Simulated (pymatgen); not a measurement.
# CuSiO₃: X-ray and neutron lines compared

CuSiO₃ in the orthorhombic space group Pmma, with a = 8.958 Å, b = 2.860 Å and c = 4.918 Å (computed by DFT). The two patterns below are simulations from the same structure, for Co Kα₁ radiation (1.7890 Å) and neutrons of 1 Å (without magnetic scattering). The axis Q = 4π sin θ/λ doesn’t depend on the wavelength, so lines of the same planes stand at the same place.

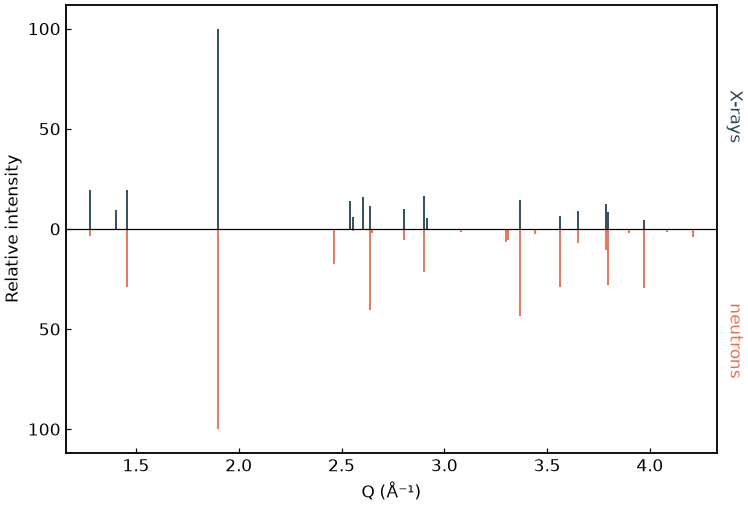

(201), at d = 3.312 Å, is the strongest line with both in the range shown. (012) goes from 14 % with X-rays to 44 % with neutrons. X-rays scatter from electrons, so Cu with 29 of them outweighs O with 8, and the atoms' scattering falls off towards high Q. Neutrons scatter from nuclei, without such a fall-off, and with scattering lengths that have nothing to do with the number of electrons: 7.7 fm for Cu, 4.1 fm for Si and 5.8 fm for O. The X-ray pattern was computed with B factors of 0.7 to 0.9 Å², the neutron pattern with B factors of 0.5 to 0.9 Å². Both patterns are scaled to their strongest line in the range shown; lines under about 2 % are missing.

Measured cost of the runs behind these results (pymatgen, CuSiO3), all on 1 thread of Arm Neoverse V1, shared host:

| run | wall time |
| --- | --- |
| X-ray powder pattern | 1.6 s |
| neutron powder pattern | 1.5 s |
